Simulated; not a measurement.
# Mg5Pd2: relaxing cell and atoms

The task, for Mg5Pd2: one run (relaxing cell and atoms).

Computed with an electronic-structure code (DFT LDA, scalar-relativistic, plane waves, PAW, unless a step's input says otherwise).

### Step 1. The starting structure

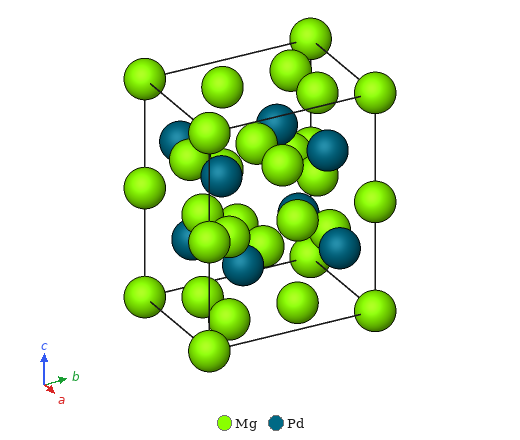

The starting structure, seen slightly off an axis (magnesium green, palladium blue). Atoms on the faces are drawn again on the opposite ones.

As a file:

```
CELL_PARAMETERS angstrom
8.64400 0.00000 0.00000
-4.32200 7.48592 0.00000
0.00000 0.00000 8.16000
ATOMIC_POSITIONS crystal
Mg 0.46700 0.93400 0.25000
Mg 0.53300 0.46700 0.75000
Mg 0.06600 0.53300 0.25000
Mg 0.53300 0.06600 0.75000
Mg 0.46700 0.53300 0.25000
Mg 0.93400 0.46700 0.75000
Mg 0.19600 0.39200 0.93900
Mg 0.80400 0.19600 0.43900
Mg 0.60800 0.80400 0.93900
Mg 0.80400 0.60800 0.43900
Mg 0.19600 0.80400 0.93900
Mg 0.39200 0.19600 0.43900
Mg 0.60800 0.80400 0.56100
Mg 0.80400 0.19600 0.06100
Mg 0.19600 0.39200 0.56100
Mg 0.39200 0.19600 0.06100
Mg 0.19600 0.80400 0.56100
Mg 0.80400 0.60800 0.06100
Mg 0.00000 0.00000 0.00000
Mg 0.00000 0.00000 0.50000
Pd 0.12000 0.24000 0.25000
Pd 0.88000 0.12000 0.75000
Pd 0.76000 0.88000 0.25000
Pd 0.88000 0.76000 0.75000
Pd 0.12000 0.88000 0.25000
Pd 0.24000 0.12000 0.75000
Pd 0.33333 0.66667 0.75000
Pd 0.66667 0.33333 0.25000
```

The structure rests on an entry of the Crystallography Open Database; cell or positions may have been set otherwise for this series.

### Step 2. Relaxing cell and atoms: Mg5Pd2, no spin

Contents of input.yaml:

```yaml
crystal:
  lattice:
    - [8.644, 0.0, 0.0]
    - [-4.322, 7.4859235903, 0.0]
    - [0.0, 0.0, 8.16]
  atoms:
    - { symbol: Mg, position: [0.467, 0.934, 0.25] }
    - { symbol: Mg, position: [0.533, 0.467, 0.75] }
    - { symbol: Mg, position: [0.066, 0.533, 0.25] }
    - { symbol: Mg, position: [0.533, 0.066, 0.75] }
    - { symbol: Mg, position: [0.467, 0.533, 0.25] }
    - { symbol: Mg, position: [0.934, 0.467, 0.75] }
    - { symbol: Mg, position: [0.196, 0.392, 0.939] }
    - { symbol: Mg, position: [0.804, 0.196, 0.439] }
    - { symbol: Mg, position: [0.608, 0.804, 0.939] }
    - { symbol: Mg, position: [0.804, 0.608, 0.439] }
    - { symbol: Mg, position: [0.196, 0.804, 0.939] }
    - { symbol: Mg, position: [0.392, 0.196, 0.439] }
    - { symbol: Mg, position: [0.608, 0.804, 0.561] }
    - { symbol: Mg, position: [0.804, 0.196, 0.061] }
    - { symbol: Mg, position: [0.196, 0.392, 0.561] }
    - { symbol: Mg, position: [0.392, 0.196, 0.061] }
    - { symbol: Mg, position: [0.196, 0.804, 0.561] }
    - { symbol: Mg, position: [0.804, 0.608, 0.061] }
    - { symbol: Mg, position: [0.0, 0.0, 0.0] }
    - { symbol: Mg, position: [0.0, 0.0, 0.5] }
    - { symbol: Pd, position: [0.12, 0.24, 0.25] }
    - { symbol: Pd, position: [0.88, 0.12, 0.75] }
    - { symbol: Pd, position: [0.76, 0.88, 0.25] }
    - { symbol: Pd, position: [0.88, 0.76, 0.75] }
    - { symbol: Pd, position: [0.12, 0.88, 0.25] }
    - { symbol: Pd, position: [0.24, 0.12, 0.75] }
    - { symbol: Pd, position: [0.3333333333, 0.6666666667, 0.75] }
    - { symbol: Pd, position: [0.6666666667, 0.3333333333, 0.25] }
scf:
  occupations: { method: methfessel_paxton, width: 0.1 }
output:
  forces: true
  stress: true
  eigenvalues: true
  write_density: true
  write_potential: true
  elf: true
  volumetric_format: npy
kpoints:
  mp_grid: { grid: [6, 6, 6] }
hamiltonian:
  xc: lda
relax:
  f_tol: 0.01
  adjacent_minimum: "off"
  cell: { stress_tol: 0.05 }
```

Command:

```sh
$ dft run input.yaml --threads 4 --pin off --max-ram 12288MiB --backend cpu --events-out ev --progress --plain --runs-dir out
```

Standard output:

```text
Warning: RAYON_NUM_THREADS=4 ignored (pool sized by the plan → 4); use --threads N
Engine: dft, x86_64-unknown-linux-gnu
Pseudopotentials: kind: paw
Pseudopotential: Mg, paw, valence charge 10, recommended cutoff 420 eV (normal), Mg.paw
Pseudopotential: Pd, paw, valence charge 18, recommended cutoff 420 eV (normal), Pd.paw
Functional definition: SPW92
  exchange = slater_x
  correlation = pw_c
Crystal: 28 atoms, lattice volume = 528.020 Å³
Basis set: ecut = 420 eV, 10281 PW (Γ)
Bands: 207, of which v1, the nominal top of the filled ones, is band 172 counted from 1 (171 counted from 0)
Symmetry: 24 space group operations
Space group: P63/mmc (ITA 194), of the structure as read, at distance tolerance 8.1e-5 Å
k-points: 28 of 216
Non-local potential: Mg, projectors of the file, l = 0: 3, l = 1: 2, l = 2: 1
Non-local potential: Pd, projectors of the file, l = 0: 2, l = 1: 2, l = 2: 2, l = 3: 1
PAW form: soft (Blöchl's): semilocal exchange-correlation on the pseudo side does not see the compensation charge
PAW frozen core: Mg, regenerated for the run's functional, and the local potential with it (the file was generated under x = pbe(κ = 0.804, μ = 0.2195149727645171), c = pbe(β = 0.06672455060314922))
PAW frozen core: Pd, regenerated for the run's functional, and the local potential with it (the file was generated under x = pbe(κ = 0.804, μ = 0.2195149727645171), c = pbe(β = 0.06672455060314922))
PAW one-centre angular grid: Mg, 110 points (default); XC on 64 Gauss nodes
PAW one-centre angular grid: Pd, 590 points (default); XC on 64 Gauss nodes
Initial density: superposition of atomic densities (neutral atoms: chi_scale 0, normalization atom), corrected by the library's trained network
Initial wavefunctions: pseudopotential atomic-orbital guess
Functional: x = slater, c = lda
SCF iter   1: F=—  HF=-92802.029791 eV  |F-HF|=—  |Δ(HF+E_count)|=         —  Δρ=8.39e-3  dr2=4.09e-1  ethr=1.77e-3  ⟨swp⟩=5.2  Hψ=20372  notcnv=0  defer=302
preconditioner: auto → Kerker (q_TF=auto, 2.540 Å⁻¹)  [metal: Δε(μ)=0.025 eV  Ē_g=6.474 eV  σ=0.100 eV  W_gap=0.21  n_scr=150 (ndim 8)  ℏωp=17.7 eV  f_vac=0.000  D(μ)=10.38/eV (n_scr^D=70)]
SCF iter   2: F=—  HF=-92801.910623 eV  |F-HF|=—  |Δ(HF+E_count)|=   1.19e-1  S|Δr|=    0.00e0  Δρ=3.33e-3  dr2=1.40e-1  ethr=1.19e-4  ⟨swp⟩=2.2  Hψ=11338  notcnv=0  defer=366
SCF iter   3: F=—  HF=-92801.888075 eV  |F-HF|=—  |Δ(HF+E_count)|=   2.25e-2  S|Δr|=    0.00e0  Δρ=1.04e-3  dr2=3.92e-2  ethr=4.06e-5  ⟨swp⟩=2.8  Hψ=8273  notcnv=0  defer=366
SCF iter   4: F=—  HF=-92801.881770 eV  |F-HF|=—  |Δ(HF+E_count)|=   6.30e-3  S|Δr|=    0.00e0  Δρ=3.25e-4  dr2=1.09e-3  ethr=1.14e-5  ⟨swp⟩=2.0  Hψ=6663  notcnv=0  defer=366
SCF iter   5: F=—  HF=-92801.881631 eV  |F-HF|=—  |Δ(HF+E_count)|=   1.39e-4  S|Δr|=    0.00e0  Δρ=1.14e-4  dr2=7.08e-5  ethr=3.16e-7  ⟨swp⟩=2.0  Hψ=7817  notcnv=0  defer=366
SCF iter   6: F=—  HF=-92801.881792 eV  |F-HF|=—  |Δ(HF+E_count)|=   1.61e-4  S|Δr|=    0.00e0  Δρ=2.97e-5  dr2=1.05e-5  ethr=2.06e-8  ⟨swp⟩=2.0  Hψ=9489  notcnv=0  defer=570
SCF iter   7: F=—  HF=-92801.881790 eV  |F-HF|=—  |Δ(HF+E_count)|=   2.03e-6  S|Δr|=    0.00e0  Δρ=8.71e-6  dr2=7.96e-7  ethr=3.05e-9  ⟨swp⟩=2.0  Hψ=6796  notcnv=0  defer=589
SCF iter   8: F=-92801.881789 eV  HF=-92801.881789 eV  |F-HF|=4.02e-8  |Δ(HF+E_count)|=   1.75e-7  S|Δr|=    0.00e0  Δρ=2.81e-6  dr2=6.14e-8  ethr=2.91e-11  ⟨swp⟩=15.6  Hψ=44549  notcnv=0
SCF 1 converged in 8 iterations: F = -92801.881789 eV  dr2 = 6.14e-8
relax step   1: F+E_penalty+E_count = -92801.88178946 eV  Δ(F+E_penalty+E_count) = +0.000e0 eV  max|allowed force component| = 3.044e-1 eV/Å  Δτ_max = 0.0000 Å  P = -3.156 GPa  Ω = 528.020 Å³  (8 SCF iters, dr2 threshold 1.00e-7 eV, accepted)
[... 14 lines left out ...]
relax step   2: F+E_penalty+E_count = -92801.99273653 eV  Δ(F+E_penalty+E_count) = -1.109e-1 eV  max|allowed force component| = 4.164e-1 eV/Å  Δτ_max = 0.1414 Å  P = +3.245 GPa  Ω = 484.238 Å³  energy of the carried Pulay correction = +2.925e-3 eV  (7 SCF iters, dr2 threshold 2.80e-6 eV, accepted)
[... 13 lines left out ...]
relax step   3: F+E_penalty+E_count = -92802.33481315 eV  Δ(F+E_penalty+E_count) = -3.421e-1 eV  max|allowed force component| = 5.965e-2 eV/Å  Δτ_max = 0.0509 Å  P = -0.367 GPa  Ω = 505.684 Å³  energy of the carried Pulay correction = +1.461e-3 eV  (8 SCF iters, dr2 threshold 2.80e-6 eV, accepted)
[... 12 lines left out ...]
relax step   4: F+E_penalty+E_count = -92802.34203228 eV  Δ(F+E_penalty+E_count) = -7.219e-3 eV  max|allowed force component| = 5.717e-3 eV/Å  Δτ_max = 0.0111 Å  P = -0.001 GPa  Ω = 503.437 Å³  energy of the carried Pulay correction = +1.612e-3 eV  (7 SCF iters, dr2 threshold 4.03e-7 eV, accepted)
[... 9 lines left out ...]
relax step   5: F+E_penalty+E_count = -92802.34043242 eV  Δ(F+E_penalty+E_count) = +1.600e-3 eV  max|allowed force component| = 5.695e-3 eV/Å  Δτ_max = 0.0000 Å  P = +0.000 GPa  Ω = 503.437 Å³  stress off target by 1.26e-2 GPa  SCF on the basis re-selected at this cell (its energy is not comparable with the rows above)  (5 SCF iters)
basis re-selected at this cell: Δ(F+E_penalty+E_count) = +1.600e-3 eV, ΔP = +0.001 GPa vs the last step (what re-selecting the basis moved, of the pressure what is left beyond the Pulay correction that the steps carried, after the strain that the cell walked since its last selection, with what the two solves' SCF thresholds leave and, on support functions, any second-order correction that the steps lacked; it is no measure of the basis error at this ecutwfc). The dense FFT grid was sized anew with the basis: this SCF ran on 60×60×54 points, the steps before it on 60×60×60, so part of this shift can come from that change (see relax.cell in the input reference). This SCF's stress stands 1.26e-2 GPa from its target on what of the cell is left free (relax.cell.stress_tol is 5.00e-2 GPa) and its largest allowed force component is 5.70e-3 eV/Å (relax.f_tol is 1.00e-2 eV/Å): within both
SCF converged after 5 iterations
Stability not checked: this state was not tested for a lower state beside it, because cold or Methfessel-Paxton smearing, or corrected tetrahedra, fill the levels in a way that the test cannot read (fill_not_monotonic; see scf.lower_state_search)
Free energy (F): -92802.340432 eV
Harris-Foulkes:  -92802.340432 eV  (|F-HF|=1.16e-10)
Internal energy: -92802.348659 eV  (E = F + TS)
E sigma→0 (E₀):  -92802.342489 eV
Entropy (-TS):   0.008227 eV (0.294 meV/atom)
Fermi energy:    9.751396 eV
--- Per-component energies (eV) ---
  E_band       = -8839.923463
  E_kinetic    = 5660.175503
  E_local      = -52281.488958  (includes V_loc(G=0)·N_el)
  E_nonlocal   = 3702.673004
  E_hartree    = 19879.974491
  E_xc         = -1930.484447
  E_vxc        = -2456.596550  (∫ρ·V_xc dr)
  E_paw        = -34404.562337  (= ΣΔE_a)
  E_vpaw       = -3224.636360  (= ΣTr[D̂ρ^β])
  E_aug_tail   = 0.001570  (compensation charges beyond the density's cutoff)
  E_ewald      = -33437.092943
  E_core_change = 8.455457  (= ΣΔE_core)
  E_smearing   = 0.008227  (= −TS)
  E_closure    = -0.000000  (closes the sum)
  Σ components = -92802.340432   (vs F -92802.340432, Δ=0.00e0)
--- Forces (eV/Å), atoms counted from 1 ---
  atom   1  Mg     0.00000000    -0.00265541     0.00000000
  atom   2  Mg     0.00229965    -0.00132770     0.00000000
  atom   3  Mg     0.00229965     0.00132770     0.00000000
  atom   4  Mg    -0.00000000     0.00265541     0.00000000
  atom   5  Mg    -0.00229965     0.00132770     0.00000000
  atom   6  Mg    -0.00229965    -0.00132770     0.00000000
  atom   7  Mg    -0.00000000     0.00023276    -0.00132186
  atom   8  Mg    -0.00020157     0.00011638    -0.00132186
  atom   9  Mg    -0.00020157    -0.00011638    -0.00132186
  atom  10  Mg    -0.00000000    -0.00023276    -0.00132186
  atom  11  Mg     0.00020157    -0.00011638    -0.00132186
  atom  12  Mg     0.00020157     0.00011638    -0.00132186
  atom  13  Mg    -0.00020157    -0.00011638     0.00132186
  atom  14  Mg    -0.00020157     0.00011638     0.00132186
  atom  15  Mg     0.00000000     0.00023276     0.00132186
  atom  16  Mg     0.00020157     0.00011638     0.00132186
  atom  17  Mg     0.00020157    -0.00011638     0.00132186
  atom  18  Mg    -0.00000000    -0.00023276     0.00132186
  atom  19  Mg     0.00000000     0.00000000    -0.00000000
  atom  20  Mg     0.00000000     0.00000000     0.00000000
  atom  21  Pd     0.00000000    -0.00569509     0.00000000
  atom  22  Pd     0.00493209    -0.00284755     0.00000000
  atom  23  Pd     0.00493209     0.00284755     0.00000000
  atom  24  Pd     0.00000000     0.00569509     0.00000000
  atom  25  Pd    -0.00493209     0.00284755     0.00000000
  atom  26  Pd    -0.00493209    -0.00284755     0.00000000
  atom  27  Pd     0.00000000     0.00000000     0.00000000
  atom  28  Pd     0.00000000    -0.00000000     0.00000000
  max |Σ_I F_I| component: 9.69e-18 eV/Å
--- Stress (GPa, compression-positive) ---
        0.007051       0.000000       0.000000
        0.000000       0.007051       0.000000
        0.000000       0.000000      -0.012630
  P = ⅓ Tr σ = 0.0005 GPa (0.005 kbar)
--- Band table (eV; the first three rows and the last of 28) ---
  k-point 0: bands = ["-74.7228", "-74.7228", "-74.6725", "-74.6724", "-74.6702", "-74.6702", "-74.6701", "-74.6701", "-65.1762", "-65.1762", "-65.1755", "-65.1755", "-65.1755", "-65.1755", "-64.9720", "-64.9714", "-64.9714", "-64.9709", "-64.9702", "-64.9702", "-64.9701", "-64.9701", "-64.9696", "-64.9689", "-64.9689", "-64.9685", "-64.5834", "-64.5834", "-40.5448", "-40.5448", "-40.5448", "-40.5448", "-40.5165", "-40.5162", "-40.5130", "-40.5130", "-40.5128", "-40.5127", "-40.5124", "-40.5124", "-40.4615", "-40.4610", "-40.4450", "-40.4450", "-40.4449", "-40.4449", "-40.4269", "-40.4267", "-40.4248", "-40.4248", "-40.4247", "-40.4247", "-32.6462", "-32.6459", "-32.6456", "-32.6456", "-32.6446", "-32.6446", "-32.6172", "-32.6170", "-32.6088", "-32.6088", "-32.6088", "-32.6088", "-32.5566", "-32.5566", "-32.5563", "-32.5563", "-32.5539", "-32.5529", "-32.4311", "-32.4309", "-32.4283", "-32.4283", "-32.4264", "-32.4264", "-32.4177", "-32.4177", "-32.4167", "-32.4167", "-32.4093", "-32.4080", "-32.4031", "-32.4019", "-32.4001", "-32.4001", "-32.3996", "-32.3996", "-32.3995", "-32.3965", "-32.3965", "-32.3944", "-32.3941", "-32.3935", "-32.3935", "-32.3898", "-32.3898", "-32.3850", "-32.3839", "-32.3839", "-32.3777", "-32.3766", "-32.3766", "-32.3740", "-32.3740", "-32.3719", "-32.0327", "-32.0327", "-32.0325", "-32.0325", "-31.9824", "-31.9816", "2.2734", "4.2430", "4.5510", "4.5510", "4.7864", "4.8628", "5.0616", "5.1052", "5.1052", "5.4142", "5.6037", "5.6037", "5.6865", "5.7808", "5.7808", "5.8125", "5.8125", "6.0469", "6.0937", "6.0937", "6.1727", "6.3098", "6.3098", "6.3174", "6.3887", "6.3887", "6.4234", "6.4234", "6.4802", "6.4802", "6.6023", "6.7097", "6.7097", "6.8343", "6.8861", "6.8861", "6.9005", "6.9005", "6.9016", "6.9730", "6.9730", "6.9991", "7.1037", "7.1209", "7.1209", "7.1265", "7.1729", "7.1729", "7.2445", "7.7151", "7.7151", "7.7322", "7.8716", "7.8716", "7.9763", "8.4499", "8.4499", "8.5074", "8.8643", "9.1479", "9.1479", "10.6867", "10.9980", "10.9980", "11.2155", "11.9225", "11.9977", "11.9977", "12.7919", "12.7919", "12.7950", "13.0579", "13.0579", "13.3110", "13.3345", "13.6885", "13.8800", "13.8800", "13.9640", "13.9640", "14.0265", "14.1159", "14.1159", "14.5268", "14.7176", "14.7176", "14.7945", "14.7945", "14.8336", "15.1091", "15.2861", "15.2861", "15.3178", "15.3178", "15.5609"]
[... 3 lines left out ...]
--- Relaxed structure (4 steps of the walk, 4 accepted, 1 SCFs on fresh bases) ---
  F+E_penalty+E_count = -92802.34043242 eV   max|allowed force component| = 5.695e-3 eV/Å   (the final SCF, on the basis selected at the relaxed cell)
  cell:  # Å, volume = 503.4372 Å³
    - [8.498644813266539, 0.0, 0.0]
    - [-4.2493224066332695, 7.360042306029681, 0.0]
    - [0.0, 0.0, 8.0485060639924]
  atoms:
    - { symbol: Mg, position: [0.4601862512833731, 0.9203725025667462, 0.25] }
    - { symbol: Mg, position: [0.539813748716627, 0.4601862512833731, 0.75] }
    - { symbol: Mg, position: [0.07962749743325401, 0.539813748716627, 0.25] }
    - { symbol: Mg, position: [0.539813748716627, 0.07962749743325401, 0.75] }
    - { symbol: Mg, position: [0.460186251283373, 0.539813748716627, 0.25] }
    - { symbol: Mg, position: [0.9203725025667462, 0.4601862512833731, 0.75] }
    - { symbol: Mg, position: [0.1926678562763346, 0.3853357125526692, 0.9373451475845177] }
    - { symbol: Mg, position: [0.8073321437236655, 0.1926678562763346, 0.4373451475845178] }
    - { symbol: Mg, position: [0.6146642874473307, 0.8073321437236654, 0.9373451475845177] }
    - { symbol: Mg, position: [0.8073321437236656, 0.6146642874473309, 0.4373451475845178] }
    - { symbol: Mg, position: [0.19266785627633456, 0.8073321437236654, 0.9373451475845177] }
    - { symbol: Mg, position: [0.3853357125526693, 0.1926678562763346, 0.4373451475845178] }
    - { symbol: Mg, position: [0.6146642874473307, 0.8073321437236654, 0.5626548524154822] }
    - { symbol: Mg, position: [0.8073321437236655, 0.1926678562763346, 0.06265485241548216] }
    - { symbol: Mg, position: [0.1926678562763346, 0.3853357125526692, 0.5626548524154822] }
    - { symbol: Mg, position: [0.3853357125526693, 0.1926678562763346, 0.06265485241548216] }
    - { symbol: Mg, position: [0.19266785627633456, 0.8073321437236654, 0.5626548524154822] }
    - { symbol: Mg, position: [0.8073321437236656, 0.6146642874473309, 0.06265485241548216] }
    - { symbol: Mg, position: [5.644201781025698e-20, -3.744944778261497e-19, -3.7962260941369196e-21] }
    - { symbol: Mg, position: [5.644201781025655e-20, -3.7449447782615076e-19, 0.5] }
    - { symbol: Pd, position: [0.12244118121883163, 0.24488236243766326, 0.25] }
    - { symbol: Pd, position: [0.8775588187811684, 0.12244118121883164, 0.75] }
    - { symbol: Pd, position: [0.7551176375623369, 0.8775588187811685, 0.25] }
    - { symbol: Pd, position: [0.8775588187811684, 0.7551176375623367, 0.75] }
    - { symbol: Pd, position: [0.12244118121883163, 0.8775588187811685, 0.25] }
    - { symbol: Pd, position: [0.2448823624376633, 0.12244118121883164, 0.75] }
    - { symbol: Pd, position: [0.33333333333333337, 0.6666666666666667, 0.75] }
    - { symbol: Pd, position: [0.6666666666666667, 0.33333333333333337, 0.25] }
```

Wall time 5.2 min (4 threads of Intel Xeon Platinum 8259CL at 2.50GHz (Skylake/Cascade Lake), shared host); peak memory 3.3 GiB.

Step by step:

```csv
step,energy from step 1 (eV/cell),largest force component (eV/Å),pressure (GPa),volume (Å³)
1,0.0000,0.3044,-3.16,528.02
2,-0.1109,0.4164,3.25,484.24
3,-0.4530,0.0597,-0.37,505.68
4,-0.4602,0.0057,0.00,503.44
5,-0.4586,0.0057,0.00,503.44
```

Step 1 is the start. Step 5 repeats the geometry before it on a plane-wave basis chosen anew for that cell, so its energy need not be comparable with the rows above.

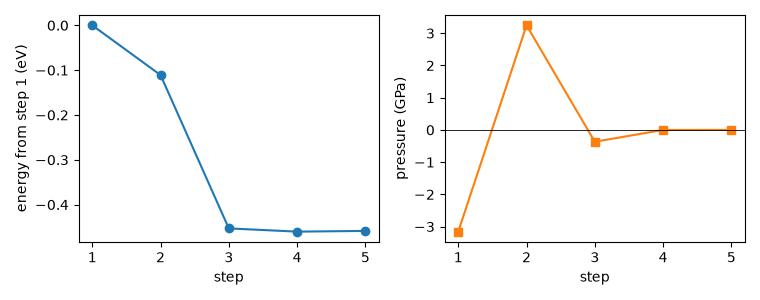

Energy and pressure along the relaxation.

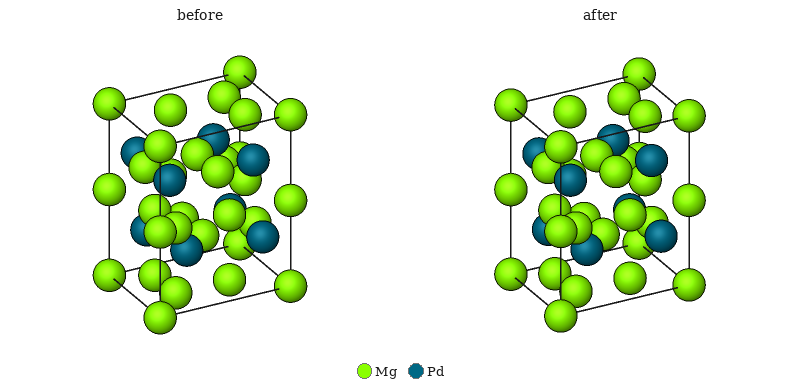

Before and after, at one scale.

|  | before | after | change |
| --- | --- | --- | --- |
| a (Å) | 8.644 | 8.499 | -1.7 % |
| b (Å) | 8.644 | 8.499 | -1.7 % |
| c (Å) | 8.160 | 8.049 | -1.4 % |
| volume (Å³/atom) | 18.86 | 17.98 | -4.7 % |
| shortest distance (Å) | 2.570 | 2.561 | -0.3 % |
| space group (0.01 Å) | P6_3/mmc | P6_3/mmc | same |

Forces and stress were held to the start's 24 operations: a distortion of lower symmetry was not tested.

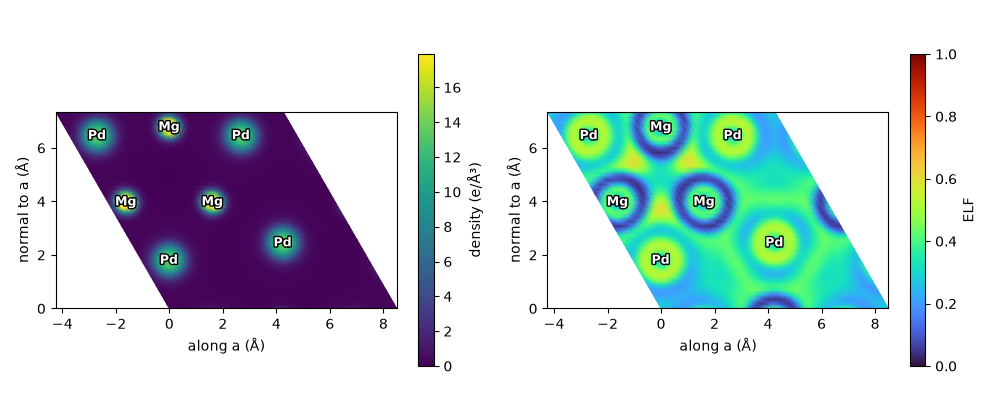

Density (left) and ELF (right) in a lattice plane of the grid's cell (edges 8.50 and 8.50 Å, at 0.250 of the third edge), which holds Mg and Pd. Only atoms in the plane are labelled; the density scale stops at 17.92 e/Å³. Both are smooth fields of the valence electrons: close to the nuclei they are not physical.

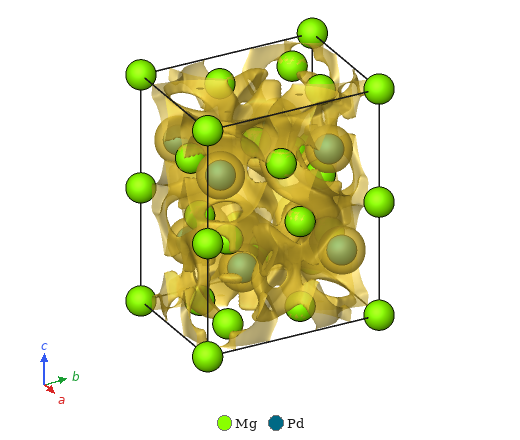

Surface of ELF = 0.42, drawn in one cell.

Maxima of ELF outside the ion cores: 0.60 on the Mg–Mg line, 1.6 Å from Mg; 0.48 between the atoms, 1.5 Å from Mg.

### Step 3. Summary of results

| step | volume (Å³/atom) | pressure (GPa) | energy (eV) | gap on the mesh (eV) | time |
| --- | --- | --- | --- | --- | --- |
| 2 | 17.98 | 0.0 | -92802.342 | 0.00 | 5.2 min |

```
            quantity                                                                       value
relaxed cell, step 2  a = 8.499 Å, b = 8.499 Å, c = 8.049 Å, α = 90.00°, β = 90.00°, γ = 120.00°
```

In words: The values hold for the settings typed; their convergence was not tested in this session.
